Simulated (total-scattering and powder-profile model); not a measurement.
# Distances between atoms in MoS₂: the function G(r)

MoS₂ in the trigonal space group R3m, a = 3.160 Å and c = 18.450 Å. G(r) = 4πr(ρ(r) − ρ₀) was simulated for X-rays from the atoms' positions and thermal motion, cut at Q = 27 Å⁻¹ as a measurement would be.

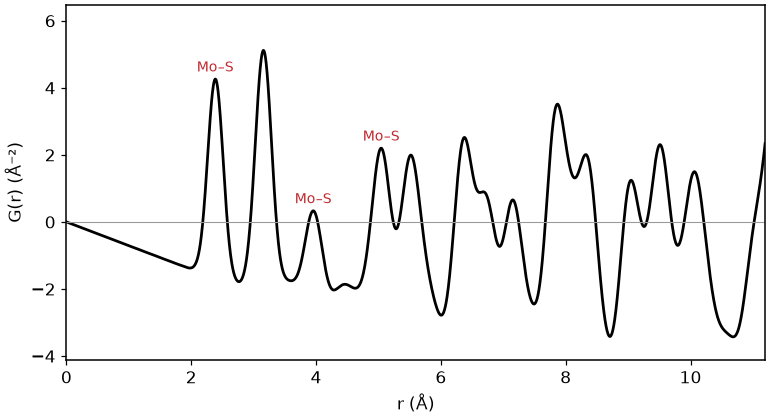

The first peak, at 2.39 Å, comes from Mo–S pairs: in the structure Mo has six S neighbours at 2.39 Å. Next come S–S pairs at 3.08 to 3.16 Å and Mo–Mo pairs at 3.16 Å. With X-rays a pair counts by the product of its electrons: Mo–Mo weighs 6.9 times as much as S–S. Below the first distance there are no pairs, so G(r) falls along −4πρ₀r, here with ρ₀ = 0.056 atoms/Å³.
